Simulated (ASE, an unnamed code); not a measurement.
**R-3 (COD entry) BaTiB2O6, displaced supercell (120 atoms): a short ab initio trajectory**

How do the atoms of R-3 (COD entry) BaTiB2O6, displaced supercell (120 atoms) move, and what local order do they keep?

Main program and level: unnamed code; Kohn-Sham DFT, PBE, PAW (set soft_2), plane waves.

### 1. Starting point

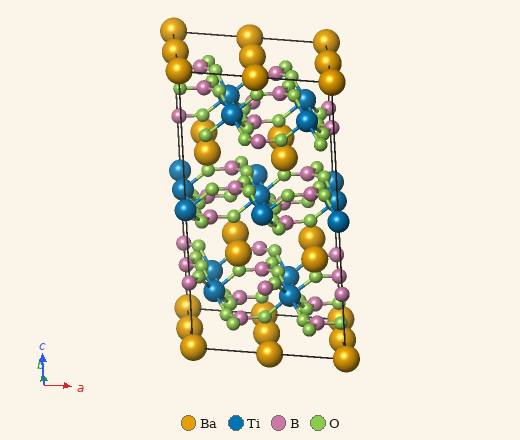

The cell as given, slightly off an axis (barium orange, titanium blue, boron pink, oxygen green). Bonds to atoms that aren't drawn are left out. Some periodic images of atoms are drawn too.

The cell holds 120 atoms: 12 Ba, 12 Ti, 24 B and 72 O. Its edges and angles: a = 10.041 Å, b = 10.085 Å, c = 16.384 Å, α = 90.0°, β = 90.0°, γ = 120.4°. It derives from BaTiB2O6 (R-3, COD entry), repeated 2×2×1. R-3 (COD entry) BaTiB2O6 (cell 5.021, 5.021, 16.38, 90, 90, 120), 2 x 2 x 1 conventional cells, xy shear strain -1 %; every coordinate displaced by a Gaussian of 0.03 Å.

Before any run, some limits are plain. The Brillouin zone is sampled at Γ only, in a cell whose shortest periodic width is 9 Å. The levels lack spin–orbit coupling, which is large for the heavy elements here.

### 2. Single point at the start

The forces at the start show how far the geometry lies from a minimum of this functional.

The input, input.yaml:

```yaml
crystal:
  lattice:
    - [10.041, -0.0502, 0.0]
    - [-5.06398, 8.72086, 0.0]
    - [0.0, 0.0, 16.3844]
  atoms:
    - { symbol: Ba, position: [0.00411, 0.00367, 0.00144] }
    - { symbol: Ba, position: [0.33419, 0.16491, 0.33238] }
    - { symbol: Ba, position: [0.16901, 0.33208, 0.66661] }
    - { symbol: Ti, position: [0.16744, 0.33338, 0.16435] }
    [... 110 atom lines left out ...]
    - { symbol: O, position: [0.77305, 0.50799, 0.09911] }
    - { symbol: O, position: [0.99153, 0.76139, 0.0941] }
    - { symbol: O, position: [0.73441, 0.72891, 0.09596] }
    - { symbol: O, position: [0.59943, 0.67294, 0.4329] }
    - { symbol: O, position: [0.82791, 0.93208, 0.43042] }
    - { symbol: O, position: [0.57205, 0.89533, 0.43159] }
kpoints:
  mp_grid: { grid: [1, 1, 1] }
hamiltonian:
  xc: pbe
scf:
  occupations: { method: fermi_dirac, width: 0.025 }
output:
  forces: true
  stress: true
```

Command:

```sh
$ dft run input.yaml --threads 4 --pin off --max-ram 8192MiB --backend cpu --events-out ev --progress --plain --runs-dir out
```

Elapsed: 20 s, on 4 threads of Arm Neoverse V2, shared host; peak memory 2.3 GiB; 76 s of CPU time.

Numbers from this run:

```yaml
free_energy: -146140.6506 eV
free_energy_per_atom: -1217.8388 eV/atom
scf_cycles: 10
pressure: 7.033 GPa
r_m_s_force_component: 1.076 eV/Å
longest_force: 6.018 eV/Å
fermi_energy: 8.175 eV
```

The r.m.s. force component of 1.1 eV/Å and the pressure of 7.0 GPa set the starting point.

Length of the force by element:

```tsv
element	coordination	atoms	mean length of the force (eV/Å)	spread	least	most
B	all	24	2.48	1.24	0.506	6.02
Ba	all	12	0.345	0.156	0.102	0.578
O	all	72	1.46	0.901	0.0771	3.67
Ti	all	12	1.17	0.411	0.493	1.88
```

### 3. Dynamics started at 900 K

Without a thermostat the total energy must stay constant, which tests forces and time step. The time step is 1.0 fs.

input.yaml, as its differences from that of step 2:

```diff
@@ -16 +16,8 @@
   stress: true
+md:
+  timestep: 1.0
+  n_steps: 160
+  ensemble: nve
+  temperature: 900
+  initial_velocities: maxwell_boltzmann
+  seed: 2284
```

It took 34 min on 4 threads; peak memory 2.5 GiB; 2.2 h of CPU time.

The program notes that the SCF threshold is loose for the stress and it switched symmetry off.

The trajectory, sampled:

```tsv
time (fs)	T (K)	potential (meV/atom)	conserved (meV/atom)
0.0	900	0.0	0.00
11.0	632	34.4	0.11
21.0	604	38.0	0.04
32.0	489	52.8	0.07
43.0	527	48.0	0.09
53.0	676	28.8	0.03
64.0	596	39.1	0.08
75.0	619	36.0	0.04
85.0	506	50.6	0.09
96.0	579	41.2	0.05
107.0	606	37.7	0.03
117.0	621	35.8	0.07
128.0	608	37.5	0.06
139.0	613	36.8	0.05
149.0	628	34.9	0.05
160.0	644	32.9	0.05
```

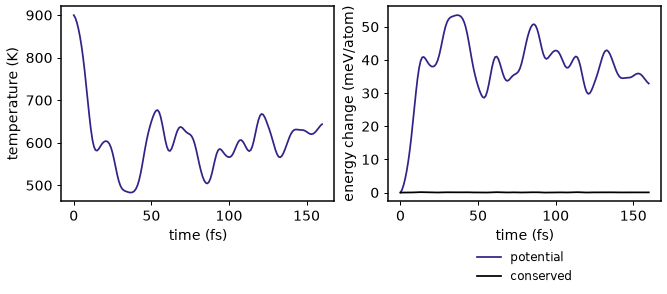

Temperature and energies against time.

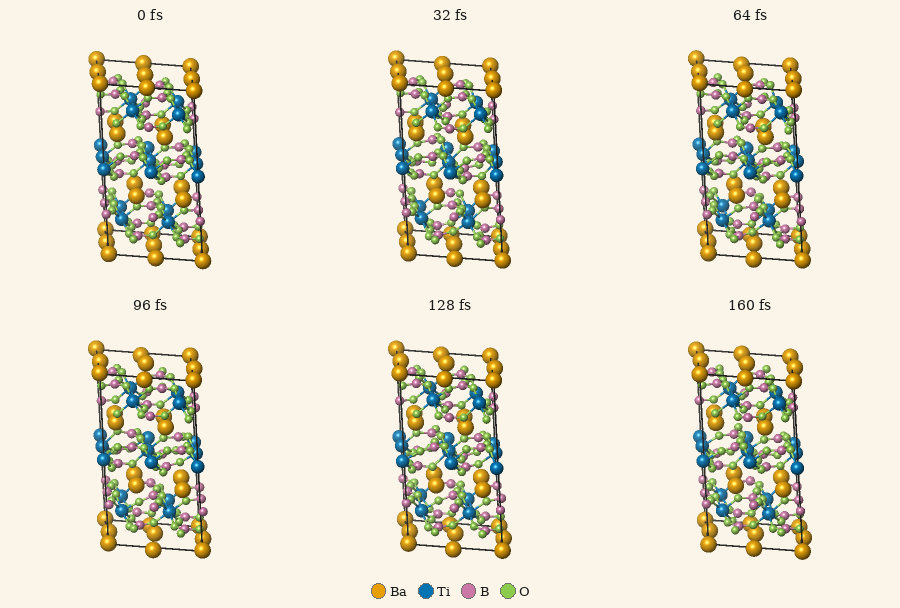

6 frames of the run. Bonds to atoms that aren't drawn are left out.

Mean square displacement from the first frame to the last: Ba 0.044 Å², Ti 0.030 Å², B 0.027 Å², O 0.054 Å².

Table of mean square displacement by time lag:

```tsv
time lag (fs)	B (Å²)	Ba (Å²)	O (Å²)	Ti (Å²)
1.0	1.6e-4	6.5e-6	9.7e-5	3.2e-5
7.0	0.00682	3.1e-4	0.00445	0.00149
14.0	0.0188	0.00119	0.0153	0.00553
24.0	0.0274	0.00326	0.0341	0.0140
30.0	0.0311	0.00487	0.0454	0.0196
37.0	0.0356	0.00698	0.0584	0.0258
43.0	0.0364	0.00895	0.0686	0.0303
50.0	0.0352	0.0114	0.0784	0.0341
56.0	0.0377	0.0135	0.0847	0.0359
66.0	0.0483	0.0172	0.0919	0.0362
73.0	0.0502	0.0199	0.0946	0.0352
80.0	0.0453	0.0225	0.0951	0.0337
```

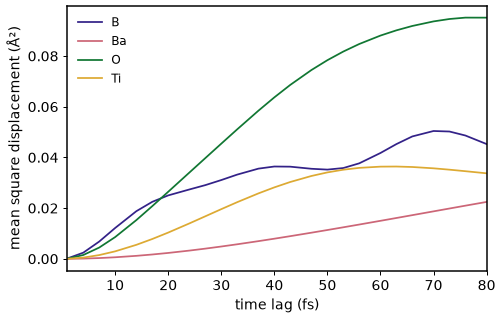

Mean square displacement, plotted against time lag.

Over the second half of 160 fs the temperature averages 596 K, rising from about 548 to 629 K (means over the first and last quarter of that half). The conserved energy stays within 0.13 meV/atom. From first frame to last O has the largest mean square displacement, 0.054 Å² at the end; the farthest move is 0.44 Å. The mean temperature of 596 K lies well off the 900 K of the input: without a thermostat, part of the starting kinetic energy flows into potential energy (about half from a start near a minimum). The count of bonds goes from 288 in the first frame to 290 in the last, by one set of cutoffs: 0 pairs passed out of them and 2 came within. The run spans 0.16 ps, too short for its means to be equilibrium values.

### 4. Distances and neighbours late in the run

The g(r) is a mean over the second half; what follows it is taken at the last frame.

Bonds before and after, by the cutoffs listed below:

```tsv
pair	bonds before	bonds after	mean before (Å)	mean after (Å)	spread before (Å)	spread after (Å)
O-B	72	72	1.371	1.382	0.044	0.044
O-Ba	144	146	2.971	2.980	0.138	0.260
O-Ti	72	72	1.927	1.964	0.039	0.087
```

Density 4.22 g/cm³, 11.92 Å³ an atom.

Mean of 15 frames. g(r), total and by pair (bins of 0.2 Å):

```tsv
r (Å)	total	O-O	O-B	O-Ba	O-Ti	B-B	B-Ba
1.20	0.06	0.00	0.26	0.00	0.00	0.00	0.00
1.40	2.90	0.00	12.06	0.00	0.00	0.00	0.00
1.60	0.03	0.00	0.14	0.00	0.00	0.00	0.00
1.80	0.37	0.00	0.00	0.00	3.09	0.00	0.00
2.00	1.00	0.00	0.00	0.00	8.35	0.00	0.00
2.20	0.20	0.27	0.00	0.00	0.86	0.00	0.00
2.40	0.91	2.49	0.00	0.12	0.00	0.00	0.00
2.60	0.75	1.29	0.05	2.22	0.00	0.00	0.00
2.80	1.34	2.25	0.25	3.83	0.00	0.00	0.00
3.00	1.06	1.07	0.62	1.92	0.00	0.00	0.52
3.20	1.17	0.55	1.10	1.57	0.02	0.05	5.62
3.40	0.92	0.36	1.60	0.87	0.27	0.95	5.45
3.60	1.07	0.61	2.11	0.46	0.94	2.48	1.94
3.80	1.37	1.24	1.79	0.46	1.71	1.73	1.56
4.00	1.33	1.54	0.92	0.81	1.73	0.24	0.92
4.20	0.97	0.99	0.65	1.07	1.54	1.37	0.11
4.40	0.77	0.76	0.17	1.65	1.04	1.69	0.00
4.60	0.76	0.68	0.63	1.76	0.97	0.57	0.00
4.80	0.91	0.80	1.54	1.01	0.50	0.81	0.00
5.00	1.29	1.34	1.76	0.48	0.60	3.53	0.00
5.20	0.80	0.94	0.90	0.45	0.72	1.31	0.00
5.40	0.69	0.97	0.51	1.03	0.74	0.03	0.00
5.60	0.85	1.04	0.68	1.02	1.46	0.00	0.09
5.80	0.96	1.06	1.04	0.54	1.27	0.08	0.95
6.00	1.06	1.14	1.16	0.27	0.71	1.36	2.23
6.20	1.23	1.21	1.12	0.56	0.50	3.14	3.88
6.40	1.17	1.03	0.90	0.94	1.32	1.18	3.13
6.60	1.13	0.93	0.81	1.50	1.57	0.87	0.74
```

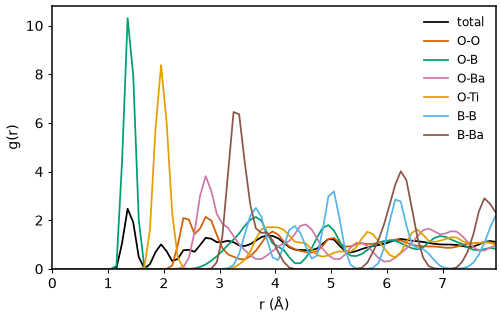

Pair distribution functions, lightly smoothed.

Bonds by pair of elements; cutoffs follow the first minimum of g(r), held within bounds set by covalent radii, and pairs that aren't listed don't count as bonded:

```tsv
pair A-B	cutoff (Å)	bonds	mean length (Å)	spread (Å)	shortest (Å)	B about A	A about B
O-B	1.83	72	1.38	0.044	1.30	1	3
O-Ba	3.73	146	2.98	0.26	2.50	2.03	12.2
O-Ti	2.64	72	1.96	0.087	1.81	1	6
```

How many atoms have how many bonded neighbours:

```tsv
element	mean	3	4	5	6	12	13
B	3	24	0	0	0	0	0
Ba	12.2	0	0	0	0	10	2
O	4.03	0	70	2	0	0	0
Ti	6	0	0	0	12	0	0
```

Bond angles, per cent of each kind in bins of 5°:

```tsv
angle (°)	O-Ti-O	B-O-Ba	Ba-O-Ti	Ba-O-Ba	B-O-Ti
70–75	0.0	2.1	0.0	0.0	0.0
75–80	1.7	6.9	0.0	0.0	0.0
80–85	13.9	14.4	1.4	0.0	0.0
85–90	26.1	19.9	1.4	0.0	0.0
90–95	22.8	13.7	6.9	0.0	0.0
95–100	12.2	15.8	19.2	0.0	0.0
100–105	2.8	16.4	16.4	4.0	0.0
105–110	0.6	6.9	17.8	11.8	0.0
110–115	0.0	3.4	19.9	31.6	0.0
115–120	0.0	0.7	12.3	27.6	2.8
120–125	0.0	0.0	4.8	17.1	6.9
125–130	0.0	0.0	0.0	2.6	13.9
130–135	0.0	0.0	0.0	4.0	19.4
135–140	0.0	0.0	0.0	1.3	22.2
140–145	0.0	0.0	0.0	0.0	20.8
145–150	0.0	0.0	0.0	0.0	11.1
150–155	0.0	0.0	0.0	0.0	1.4
155–160	0.0	0.0	0.0	0.0	1.4
160–165	0.6	0.0	0.0	0.0	0.0
165–170	5.6	0.0	0.0	0.0	0.0
170–175	10.0	0.0	0.0	0.0	0.0
175–180	3.9	0.0	0.0	0.0	0.0
```

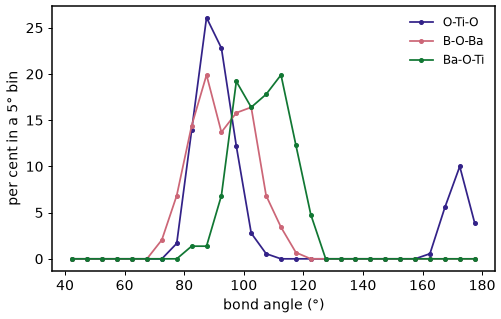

Distributions of the most common bond angles.

Bond angles (no mean is given where the spread exceeds 20°):

```tsv
angle	count	mean (°)	spread (°)
O-Ti-O	180	-	-
B-O-Ba	146	93	9.9
Ba-O-Ti	146	106	8.9
Ba-O-Ba	76	116	6.7
B-O-Ti	72	136	8.2
```

Oxygen atoms by the number of network formers (Si, P, Ge, B, Al, As, Ga) bound to them:

```tsv
network formers bound to O	O atoms	per cent
0	0	0
1	72	100
```

Network units: each former by its oxygen neighbours and how many of them bridge to another former:

```tsv
former	O neighbours	bridging O	atoms
B	3	0	24
```

Bond length by coordination (bonds to H left out):

```tsv
element	coordination	atoms	mean bond length (Å)
Ba	12	10	2.97
Ba	13	2	3.02
O	4	70	2.32
O	5	2	2.69
```

Rings of the network by King's shortest-path rule, up to 12 atoms, one path for each pair of neighbours; H, halogens, alkali and alkaline-earth atoms are left out, and the last column divides by all other atoms, bonded or not:

```tsv
ring size (atoms)	rings	per network atom
8	36	0.333
12	52	0.481
```

First main peaks of g(r), for some of the pairs, lie near 1.38 Å (O-B), 2.76 Å (O-Ba), 1.94 Å (O-Ti), 3.71 Å (B-B) and 3.29 Å (B-Ba). By these cutoffs all B atoms have 3, 83 % of Ba atoms have 12, 97 % of O atoms have 4 and all Ti atoms have 6 bonded neighbours. Counting bonds to B alone, not to Ti, 0 % of the oxygens join two of these atoms and 100 % one. The commonest B unit has 3 oxygens, 0 of them shared with other formers (24 of 24 atoms). Rings of 12 atoms are the most common (59 % of those counted); sizes run from 8 to 12, where the search stops.

### 5. Single point at the last frame

The last frame is solved again with fuller output, to read the electronic structure of a thermally displaced geometry.

The input, input.yaml:

```yaml
crystal:
  lattice:
    - [10.041, -0.0502, 0.0]
    - [-5.06398, 8.72086, 0.0]
    - [0.0, 0.0, 16.3844]
  atoms:
    - { symbol: Ba, position: [0.99968, 0.98288, 0.0012] }
    - { symbol: Ba, position: [0.32732, 0.18678, 0.33038] }
    - { symbol: Ba, position: [0.15457, 0.33395, 0.67176] }
    - { symbol: Ti, position: [0.17646, 0.33421, 0.15774] }
    [... 110 atom lines left out ...]
    - { symbol: O, position: [0.80044, 0.51106, 0.09396] }
    - { symbol: O, position: [0.00981, 0.77749, 0.10636] }
    - { symbol: O, position: [0.73991, 0.72111, 0.10436] }
    - { symbol: O, position: [0.591, 0.67329, 0.4185] }
    - { symbol: O, position: [0.80779, 0.93378, 0.42335] }
    - { symbol: O, position: [0.55073, 0.88048, 0.43482] }
kpoints:
  mp_grid: { grid: [1, 1, 1] }
hamiltonian:
  xc: pbe
scf:
  occupations: { method: fermi_dirac, width: 0.025 }
output:
  forces: true
  stress: true
  populations: intrinsic
  dos:
    method: { smearing: { sigma: 0.08 } }
    de: 0.1
    projected: { site_lists: { B: [B], Ba: [Ba], O: [O], Ti: [Ti] } }
  eigenvalues: true
  write_density: true
  write_potential: true
  volumetric_format: npy
```

Elapsed: 36 s, on 4 threads; peak memory 2.3 GiB.

Read from the output:

* free energy: -146136.7024 eV
* free energy per atom: -1217.8059 eV/atom
* SCF cycles: 11
* pressure: 4.554 GPa
* r.m.s. force component: 1.096 eV/Å
* longest force: 4.434 eV/Å
* Fermi energy: 8.081 eV
* gap (highest filled to lowest empty level): 2.224 eV

Neighbours are counted within 1.83 Å (O-B), 3.73 Å (O-Ba), 2.64 Å (O-Ti), the cutoffs taken from the dynamics.

Length of the force by element and coordination:

```tsv
element	coordination	atoms	mean length of the force (eV/Å)	spread	least	most
B	all	24	2.37	0.920	1.01	4.43
Ba	all	12	0.532	0.256	0.238	1.03
Ba	12	10	0.492	0.256	0.238	1.03
Ba	13	2	0.731	0.136	0.596	0.867
O	all	72	1.59	0.831	0.119	3.96
O	4	70	1.61	0.833	0.119	3.96
O	5	2	0.927	0.348	0.579	1.27
Ti	all	12	1.69	0.735	0.537	3.38
```

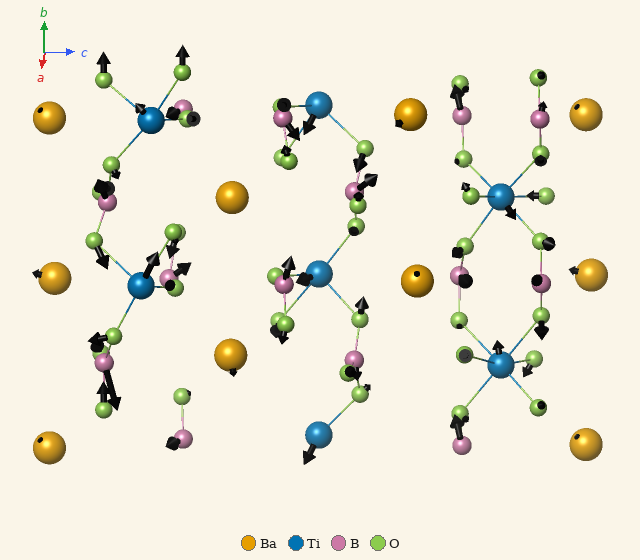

Forces as arrows; the longest in the cell is 4.43 eV/Å. Drawn is a slice 4 Å thick, seen along the normal of the bc plane.

Intrinsic-atomic-orbital charges by element and coordination:

```tsv
element	coordination	atoms	mean charge (e)	spread	least	most
B	all	24	0.466	0.0136	0.440	0.506
Ba	all	12	1.85	0.0045	1.84	1.86
Ba	12	10	1.85	0.0044	1.84	1.86
Ba	13	2	1.85	0.0034	1.85	1.86
O	all	72	-0.697	0.0458	-0.787	-0.598
O	4	70	-0.697	0.0464	-0.787	-0.598
O	5	2	-0.694	0.0201	-0.714	-0.674
Ti	all	12	1.40	0.013	1.37	1.42
```

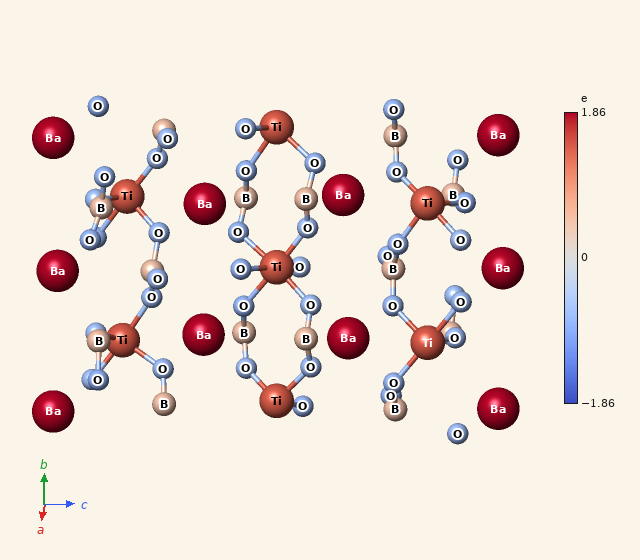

Atoms coloured by intrinsic-atomic-orbital charge. Drawn is a slice 4 Å thick, seen along the normal of the bc plane.

Density of states as counts of states in windows of 1 eV (from the Fermi level), total and the larger projections:

```tsv
from (eV)	to (eV)	total	O p	Ti d	B p
-10	-9	0.0	0.0	0.0	0.0
-9	-8	13.1	9.1	1.0	0.2
-8	-7	38.4	27.4	2.7	1.8
-7	-6	61.5	42.9	5.3	7.6
-6	-5	72.6	52.1	2.2	11.7
-5	-4	40.4	31.1	5.6	1.8
-4	-3	79.5	69.1	5.1	1.4
-3	-2	83.1	77.6	1.7	0.7
-2	-1	43.4	41.5	0.6	0.2
-1	0	0.1	0.1	0.0	0.0
0	1	0.1	0.0	0.1	0.0
1	2	57.4	7.5	46.2	1.7
2	3	17.9	3.0	13.0	0.8
3	4	22.2	3.0	10.1	3.4
4	5	49.1	8.8	17.4	5.7
```

The curve was stored every 0.10 eV, coarse against its broadening of 0.08 eV, so these counts are rough.

Between -26 and -10 eV lie 217 more states.

The stored curve holds about 649 of the 768 electrons; the rest, give or take the few that broadening carries across the Fermi level, lie in deeper levels below its range.

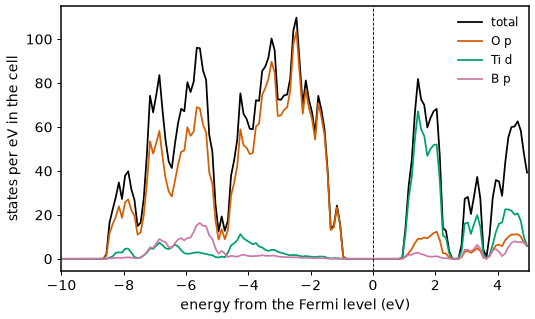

Total and projected density of states, with the broadening of the input.

The levels nearest the highest filled one (over half full), pooled over k-points and spins:

```tsv
level less the highest filled one (eV)	occupation
-0.393	2
-0.350	2
-0.318	2
-0.144	2
-0.0032	2
0	2
2.22	0
2.24	0
2.32	0
2.38	0
2.40	0
2.45	0
```

Mean intrinsic-atomic-orbital charges: B +0.47, Ba +1.85, O -0.70, Ti +1.40 e. The largest share in the top eV of filled states is O p (97 % of the projected weight), and in the lowest eV of empty states Ti d (82 % of the projected weight).

### 6. Outcome

```
mean temperature, second half                                : 596.5 K
temperature swing, second half                               : 39.41 K
mean pressure, second half                                   : 5.119 GPa
slope of the conserved energy against time, by least squares : 0.0415 meV/atom/ps
free energy per atom                                         : -1217.8059 eV/atom
density                                                      : 4.218 g/cm³
pressure                                                     : 4.554 GPa
r.m.s. force component                                       : 1.096 eV/Å
gap (highest filled to lowest empty level)             : 2.224 eV
wall time of the 3 DFT runs                                  : 34 min
```

**Reading.** Over the second half of 160 fs the temperature averages 596 K, rising from about 548 to 629 K (means over the first and last quarter of that half). The conserved energy stays within 0.13 meV/atom. The mean temperature of 596 K lies well off the 900 K of the input: without a thermostat, part of the starting kinetic energy flows into potential energy (about half from a start near a minimum). The count of bonds goes from 288 in the first frame to 290 in the last, by one set of cutoffs: 0 pairs passed out of them and 2 came within. The run spans 0.16 ps, too short for its means to be equilibrium values. By these cutoffs all B atoms have 3, 83 % of Ba atoms have 12, 97 % of O atoms have 4 and all Ti atoms have 6 bonded neighbours. Counting bonds to B alone, not to Ti, 0 % of the oxygens join two of these atoms and 100 % one.

The highest filled and lowest empty levels differ by 2.22 eV at Γ alone; the mesh holds the band edges only if they fold onto it, so the gap at this level can be narrower or closed.

What to keep in mind: The pressure of 4.6 GPa is that of one thermal frame at a volume set beforehand, without the kinetic term.

[Logs are printed without paths, hosts, clocks, repeated set-up lines and the standing remarks that a program may print on its own settings, such as how far it seeks lower states.]

[Hosts, paths, dates, database ids (printed as entryN), source tags and the programs' standing remarks are cut or masked in the printed files.]
